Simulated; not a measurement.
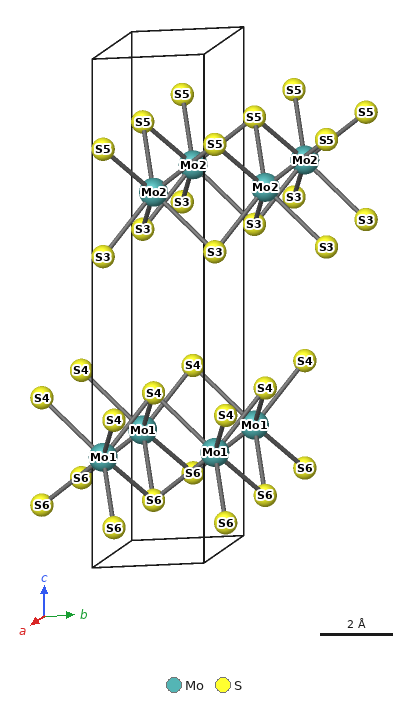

*The input geometry (ball-and-stick view of the cell of the calculation, repeated 2 × 2 × 1, seen slightly off an axis; bonded neighbours outside the cell are drawn too; atoms are numbered from 1 in the order of the input).*

**Phonon calculation of MoS2**

MoS2 (P6₃/mmc, 6 atoms in the cell), computed with DFT PBE, scalar-relativistic, plane waves, PAW, no spin polarisation.

The structure derives from a Materials Project entry. It belongs to a series of runs on one base structure; here: dielectric tensors at the zone centre. Figures and captions count atoms from 1; the log counts them from 0 in places.

## Input file
```yaml
crystal:
  lattice:
    - [3.1850687619, 2.9e-09, 0.0]
    - [-1.5925343834, 2.7583504591, 0.0]
    - [0.0, 0.0, 14.8079961478]
  atoms:
    - { symbol: Mo, position: [0.6666666667, 0.3333333333, 0.25] }
    - { symbol: Mo, position: [0.3333333333, 0.6666666667, 0.75] }
    - { symbol: S, position: [0.6666666667, 0.3333333333, 0.6444803612] }
    - { symbol: S, position: [0.3333333333, 0.6666666667, 0.3555196388] }
    - { symbol: S, position: [0.6666666667, 0.3333333333, 0.8555196388] }
    - { symbol: S, position: [0.3333333333, 0.6666666667, 0.1444803612] }
basis:
  ecutwfc: 420
kpoints:
  mp_grid: { grid: [12, 12, 2] }
hamiltonian:
  xc: pbe
scf:
  occupations: { method: fixed }
output: {}
phonons:
  method: dfpt
  dielectric: true
  rigid_motions: translations
```

Hardware: 8 threads of Intel Xeon (Granite Rapids), 32 GiB of memory available, shared host.

Launch command:
```bash
dft run input.yaml --threads 8 --pin off --max-ram 20480MiB --backend cpu --events-out ev --progress --plain --runs-dir out
```

## What the program printed
```
Engine: dft, x86_64-unknown-linux-gnu
Pseudopotentials: kind: paw
Pseudopotential: Mo, paw, valence charge 14, recommended cutoff 420 eV (normal), Mo.paw
Pseudopotential: S, paw, valence charge 6, recommended cutoff 420 eV (normal), S.paw
Functional definition: PBE
  parameter kappa = 0.804
  parameter beta = 0.06672455060314922
  exchange = pbe_x(kappa = kappa, mu = beta*pi^2/3)
  correlation = pbe_c(beta = beta)
Crystal: 6 atoms, lattice volume = 130.096 Å³
Basis set: ecut = 420 eV, 2581 PW (Γ), exchange–correlation on 48×48×200 points (8 copies of the dense FFT grid, shifted against one another)
Bands: 32, of which v1, the nominal top of the filled ones, is band 26 counted from 1 (25 counted from 0)
Symmetry: 24 space group operations
k-points: 86 of 288 (irreducible under 2 space group operations, time reversal used)
Non-local potential: Mo, projectors of the file, l = 0: 3, l = 1: 2, l = 2: 2, l = 3: 1
Non-local potential: S, projectors of the file, l = 0: 2, l = 1: 2, l = 2: 2
PAW form: soft (Blöchl's): semilocal exchange-correlation on the pseudo side does not see the compensation charge
PAW one-centre angular grid: Mo, 590 points (default); XC on 64 Gauss nodes
PAW one-centre angular grid: S, 110 points (default); XC on 64 Gauss nodes
Initial density: superposition of atomic densities (neutral atoms: chi_scale 0, normalization atom), corrected by the library's trained network
Initial wavefunctions: pseudopotential atomic-orbital guess
Functional: x = pbe(κ = 0.804, μ = 0.2195149727645171), c = pbe(β = 0.06672455060314922)
SCF iter   1: F=—  HF=-13525.627898 eV  |F-HF|=—  |Δ(HF+E_count)|=         —  Δρ=4.98e-3  dr2=1.38e-2  ethr=1.77e-3  ⟨swp⟩=5.9  Hψ=11573  notcnv=0  defer=259
preconditioner: auto → Resta (q_TF=auto, 2.342 Å⁻¹)  ε∞=7.5  [insulator: Δε(μ)=1.430 eV  Ē_g=7.659 eV  n_scr=28 (ndim 8)  ℏωp=19.5 eV  f_vac=0.186  ε∞_Penn≈7.5]
SCF iter   2: F=—  HF=-13525.636074 eV  |F-HF|=—  |Δ(HF+E_count)|=   8.18e-3  Δρ=2.82e-3  dr2=3.19e-3  ethr=2.65e-5  ⟨swp⟩=2.9  Hψ=5531  notcnv=0  defer=338
SCF iter   3: F=—  HF=-13525.640596 eV  |F-HF|=—  |Δ(HF+E_count)|=   4.52e-3  Δρ=1.15e-3  dr2=1.53e-3  ethr=6.14e-6  ⟨swp⟩=2.0  Hψ=3941  notcnv=0  defer=340
SCF iter   4: F=—  HF=-13525.641269 eV  |F-HF|=—  |Δ(HF+E_count)|=   6.73e-4  Δρ=1.26e-4  dr2=4.32e-5  ethr=2.94e-6  ⟨swp⟩=2.0  Hψ=3851  notcnv=0  defer=342
SCF iter   5: F=—  HF=-13525.641287 eV  |F-HF|=—  |Δ(HF+E_count)|=   1.86e-5  Δρ=4.97e-5  dr2=1.07e-5  ethr=8.31e-8  ⟨swp⟩=2.0  Hψ=4126  notcnv=0  defer=168
SCF iter   6: F=—  HF=-13525.641288 eV  |F-HF|=—  |Δ(HF+E_count)|=   4.13e-7  Δρ=1.22e-5  dr2=2.97e-7  ethr=2.05e-8  ⟨swp⟩=2.0  Hψ=3717  notcnv=0  defer=153
SCF iter   7: F=—  HF=-13525.641289 eV  |F-HF|=—  |Δ(HF+E_count)|=   7.66e-7  Δρ=3.25e-6  dr2=1.56e-8  ethr=5.72e-10  ⟨swp⟩=2.0  Hψ=3969  notcnv=0  defer=153
SCF iter   8: F=—  HF=-13525.641289 eV  |F-HF|=—  |Δ(HF+E_count)|=   4.61e-8  Δρ=5.25e-7  dr2=3.54e-10  ethr=3.00e-11  ⟨swp⟩=2.0  Hψ=4135  notcnv=0  defer=153
SCF iter   9: F=-13525.641289 eV  HF=-13525.641289 eV  |F-HF|=5.82e-11  |Δ(HF+E_count)|=   1.35e-9  Δρ=1.18e-7  dr2=1.83e-11  ethr=1.00e-12  ⟨swp⟩=14.0  Hψ=18810  notcnv=0
SCF 1 converged in 9 iterations: F = -13525.641289 eV  dr2 = 1.83e-11
  greatest PAW one-centre occupation: 0.998 electrons in one spin orbital (limit 2), on the Mo atom at site 1 (counted from 0), in its partial waves of l = 0
DFPT response loops at Γ: preconditioner auto → none (the input reference at scf.mixing.eps_inf says where Resta's filter doesn't serve); β = 0.50; Broyden in place of MSR1
── the response to a field inside a basis, on 12×12×2 k-points: an SCF that follows is theirs, and a resumed run solves both again ──
Bands: 27, of which v1, the nominal top of the filled ones, is band 26 counted from 1 (25 counted from 0)
k-points: 42 of 288 (irreducible under 8 space group operations)
Initial density: handed on by an earlier stage of this run
Initial wavefunctions: pseudopotential atomic-orbital guess (no wavefunctions were taken with the density)
Eigensolver: Dense (42 Hₖ)
SCF iter   1: F=—  HF=-13525.577034 eV  |F-HF|=—  |Δ(HF+E_count)|=         —  Δρ=2.30e-4  dr2=1.76e-5  ethr=1.00e-1
preconditioner: auto → Resta (q_TF=auto, 2.342 Å⁻¹)  ε∞=8.6  [insulator: Δε(μ)=1.578 eV  Ē_g=7.107 eV  n_scr=28 (ndim 8)  ℏωp=19.5 eV  f_vac=0.185  ε∞_Penn≈8.6]
SCF iter   2: F=—  HF=-13525.577044 eV  |F-HF|=—  |Δ(HF+E_count)|=   1.05e-5  Δρ=1.27e-4  dr2=5.91e-6  ethr=3.38e-8
SCF iter   3: F=—  HF=-13525.577049 eV  |F-HF|=—  |Δ(HF+E_count)|=   4.89e-6  Δρ=1.30e-5  dr2=5.31e-7  ethr=1.14e-8
SCF iter   4: F=-13525.577049 eV  HF=-13525.577049 eV  |F-HF|=2.97e-9  |Δ(HF+E_count)|=   3.73e-8  Δρ=7.03e-6  dr2=6.30e-8  ethr=1.02e-9
SCF 1 converged in 4 iterations: F = -13525.577049 eV  dr2 = 6.30e-8
  greatest PAW one-centre occupation: 0.998 electrons in one spin orbital (limit 2), on the Mo atom at site 0 (counted from 0), in its partial waves of l = 0
DFPT response loops at Γ: mixed as the last ones told, above
SCF converged after 9 iterations
Free energy (F): -13525.641289 eV
Harris-Foulkes:  -13525.641289 eV  (|F-HF|=5.82e-11)
Internal energy: -13525.641289 eV  (E = F + TS)
E sigma→0 (E₀):  -13525.641289 eV
Fermi energy:    7.592073 eV
--- Per-component energies (eV) ---
  E_band       = -459.271133
  E_kinetic    = 1309.798758
  E_local      = -5820.321965  (includes V_loc(G=0)·N_el)
  E_nonlocal   = 398.129761
  E_hartree    = 2384.190867
  E_xc         = -756.097854
  E_vxc        = -808.723167  (∫ρ·V_xc dr)
  E_paw        = -8802.941419  (= ΣΔE_a)
  E_vpaw       = -306.536324  (= ΣTr[D̂ρ^β])
  E_aug_tail   = 0.000085  (compensation charges beyond the density's cutoff)
  E_ewald      = -2238.399522
  E_smearing   = -0.000000  (= −TS)
  E_closure    = -0.000000  (closes the sum)
  Σ components = -13525.641289   (vs F -13525.641289, Δ=0.00e0)
--- Band table (eV; the first three rows and the last of 86) ---
  k-point 0: bands = ["-53.4903", "-53.4903", "-27.6249", "-27.6249", "-27.4206", "-27.4206", "-27.4206", "-27.4206", "-6.7033", "-6.6834", "-5.4070", "-5.3705", "1.7057", "1.8743", "4.7743", "4.7743", "4.7748", "4.7748", "5.3367", "5.8773", "5.8773", "5.8794", "5.8794", "5.9208", "7.1978", "7.5921", "10.1355", "10.1355", "10.1373", "10.1373", "10.3792", "10.3792"]
  k-point 1: bands = ["-53.4903", "-53.4903", "-27.6249", "-27.6249", "-27.4206", "-27.4206", "-27.4206", "-27.4206", "-6.6935", "-6.6935", "-5.3887", "-5.3887", "1.7870", "1.7870", "4.7746", "4.7746", "4.7746", "4.7746", "5.6004", "5.6004", "5.8783", "5.8783", "5.8783", "5.8783", "7.4268", "7.4268", "10.1364", "10.1364", "10.1364", "10.1364", "10.3845", "10.3845"]
  k-point 2: bands = ["-53.4878", "-53.4878", "-27.6200", "-27.6200", "-27.4459", "-27.4459", "-27.4263", "-27.4263", "-6.6013", "-6.5815", "-5.3645", "-5.3293", "1.8226", "1.9904", "4.5467", "4.5478", "4.8807", "4.8816", "4.9705", "5.2534", "5.7148", "5.7173", "6.1012", "6.3737", "7.1735", "7.5030", "9.9920", "10.0207", "10.0701", "10.1663", "10.2629", "10.2757"]
  k-point 85: bands = ["-53.4532", "-53.4532", "-27.7206", "-27.7206", "-27.5758", "-27.5758", "-27.5507", "-27.5507", "-4.8632", "-4.8632", "-4.6268", "-4.6268", "2.2906", "2.2906", "2.4861", "2.4861", "3.7843", "3.7843", "4.1713", "4.1713", "4.4857", "4.4857", "5.7573", "5.7573", "6.8624", "6.8624", "9.5429", "9.5429", "10.1762", "10.1762", "10.4921", "10.4921"]
--- Phonons (Γ-DFPT): 4 representative perturbations + reference, on 86 of 288 k-points (Σ response iterations 13) ---
  k mesh reduced under 2 symmetry operations, with k and −k counted as one. Each operation leaves every solved perturbation unchanged. A smaller set is not considered because the run solves the response to a homogeneous field
  ASR residual: 1.050e-4 → 0.000e0 eV/Å²; symmetrization residual: 9.742e-6 eV/Å²
  ASR residual per site (eV/Å²): 9.88e-5 9.88e-5 1.05e-4 1.05e-4 1.05e-4 1.05e-4
  Γ frequencies (cm⁻¹): 0.00 0.00 0.00 4.17 4.17 8.91 276.27 276.27 276.29 276.29 373.04 373.04 373.05 373.05 396.71 396.85 457.76 458.24
  ε∞ (high-frequency dielectric tensor):
       12.790212    -0.000000    -0.000000
       -0.000000    12.790212     0.000000
       -0.000000     0.000000     3.298978
  ε⁰ (static dielectric tensor: ions relaxed, cell fixed):
       12.930633    -0.000000    -0.000000
       -0.000000    12.930633     0.000000
       -0.000000     0.000000     3.304592
  ε⁰ − ε∞ (ionic part):
        0.140421     0.000000    -0.000000
        0.000000     0.140421     0.000000
       -0.000000     0.000000     0.005614
  softest optical mode at Γ: 4.17 cm⁻¹; the repairs (sum rule, projections) moved no ω² at Γ by more than (1.54 cm⁻¹)²
  Born effective charges Z* (e; rows j = field, columns β = displacement):
    site 0:
        -0.99641    0.00000   -0.00000
         0.00000   -0.99641   -0.00000
         0.00000    0.00000   -0.24447
    site 1:
        -0.99641    0.00000   -0.00000
         0.00000   -0.99641    0.00000
         0.00000   -0.00000   -0.24447
    site 2:
         0.49820   -0.00000    0.00000
        -0.00000    0.49820    0.00000
         0.00000   -0.00000    0.12224
    site 3:
         0.49820   -0.00000    0.00000
        -0.00000    0.49820   -0.00000
         0.00000   -0.00000    0.12224
    site 4:
         0.49820   -0.00000    0.00000
        -0.00000    0.49820   -0.00000
        -0.00000    0.00000    0.12224
    site 5:
         0.49820   -0.00000   -0.00000
        -0.00000    0.49820    0.00000
        -0.00000    0.00000    0.12224
  Z* charge neutrality: 6.120e-3 e pre-enforcement
  solved inside a basis spanned on kpoints, on 12×12×2 k-points, its susceptibility summed on 18×18×4: ε∞ is read to err by 6.0e-2, Z* by 1.7e-2 e (field_mesh: kpoints solves on kpoints); Z* is corrected for what the basis lacks
  optical modes at Γ without the LO–TO term, one row a degenerate level:
      ω (cm⁻¹)  modes    IR ((D/Å)²/amu)
          4.17      2             0.0000
          8.91      1             0.0000
        276.27      2             0.0000
        276.29      2             0.0000
        373.04      2             2.3838
        373.05      2             0.0000
        396.71      1             0.0000
        396.85      1             0.0000
        457.76      1             0.0717
        458.24      1             0.0000
  optical modes at Γ + LO–TO along q̂ = [1.0000, 0.0000, 0.0000]:
      ω (cm⁻¹)  modes    IR ((D/Å)²/amu)
          4.17      2             0.0000
          8.91      1             0.0000
        276.27      2             0.0000
        276.29      2             0.0000
        373.04      1             1.1919
        373.05      2             0.0000
        375.08      1             1.1919
        396.71      1             0.0000
        396.85      1             0.0000
        457.76      1             0.0717
        458.24      1             0.0000
  optical modes at Γ + LO–TO along q̂ = [0.0000, 1.0000, 0.0000]:
      ω (cm⁻¹)  modes    IR ((D/Å)²/amu)
          4.17      2             0.0000
          8.91      1             0.0000
        276.27      2             0.0000
        276.29      2             0.0000
        373.04      1             1.1919
        373.05      2             0.0000
        375.08      1             1.1919
        396.71      1             0.0000
        396.85      1             0.0000
        457.76      1             0.0717
        458.24      1             0.0000
  optical modes at Γ + LO–TO along q̂ = [0.0000, 0.0000, 1.0000]:
      ω (cm⁻¹)  modes    IR ((D/Å)²/amu)
          4.17      2             0.0000
          8.91      1             0.0000
        276.27      2             0.0000
        276.29      2             0.0000
        373.04      2             2.3838
        373.05      2             0.0000
        396.71      1             0.0000
        396.85      1             0.0000
        458.15      1             0.0717
        458.24      1             0.0000
```

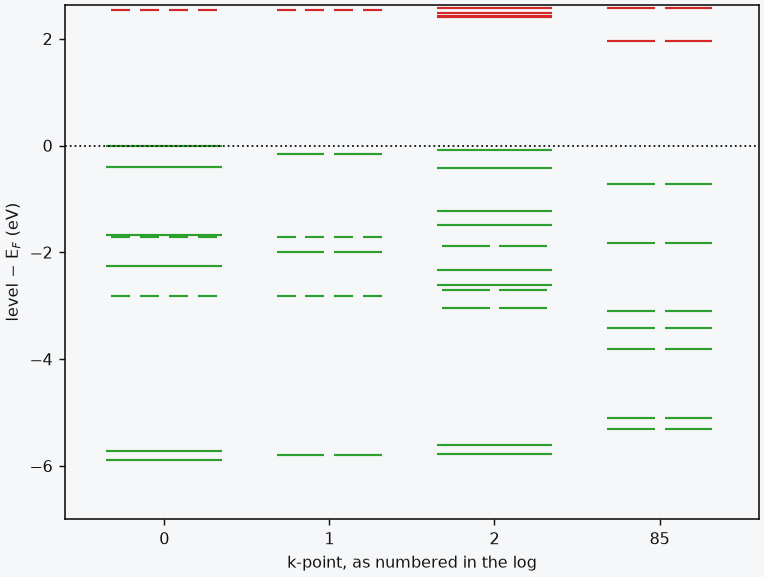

*Kohn–Sham levels near the Fermi level (dotted) at the few k-points that the log prints; levels within 0.02 eV of each other stand side by side.*

Among these points the highest filled and lowest empty levels are 1.95 eV apart; the gap on the full mesh, 1.45 eV, has an edge at a point that isn't printed.

## Results in brief

| quantity | value |
| --- | --- |
| outcome | converged |
| space group (tolerance 0.01 Å) | P6₃/mmc (194) |
| electrons treated | 52 |
| free energy | −13525.6413 eV |
| Fermi energy | 7.592 eV |
| gap on the k-point mesh | 1.45 eV |
| ε∞ (xx, yy, zz) | 12.79, 12.79, 3.30 |
| wall time | 32 s (CPU time 3.6 min) |
| peak memory | 1.8 GiB |
